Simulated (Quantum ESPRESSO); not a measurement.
# Atoms in LiHg

LiHg, cubic, space group Pm3̄m (No. 221), a = 3.186 Å. This is the relaxed structure, by PBEsol with D3(BJ) dispersion in Quantum ESPRESSO.

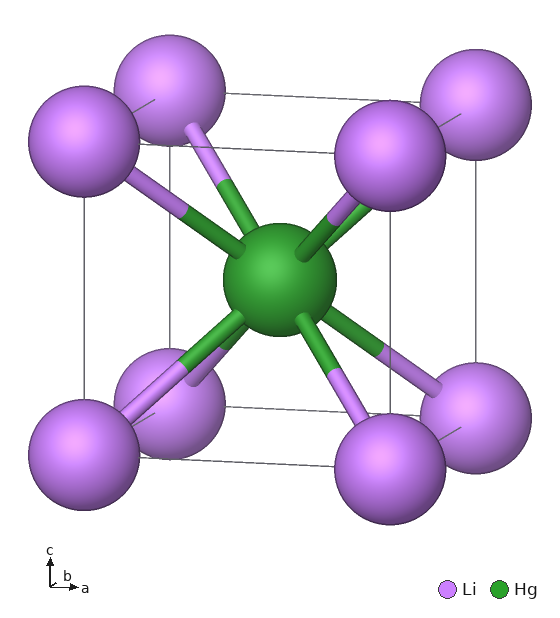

The frame is the conventional cell.

Around each Li lie eight Hg, at the corners of a regular cube, 2.76 Å away. Around each Hg lie eight Li, at the corners of a regular cube, 2.76 Å away.

With 1 formula unit in a cell of 32.3 Å³ the density is 10.66 g/cm³.

The run (Quantum ESPRESSO's pw.x, cell relaxation, PBEsol+D3(BJ), LiHg, 2 atoms, k-mesh 10×10×10, cutoff 1006.8 eV) took 37 s on 4 MPI ranks of Arm Neoverse V2, shared host.

[This study's Quantum ESPRESSO runs used version 7.5.]
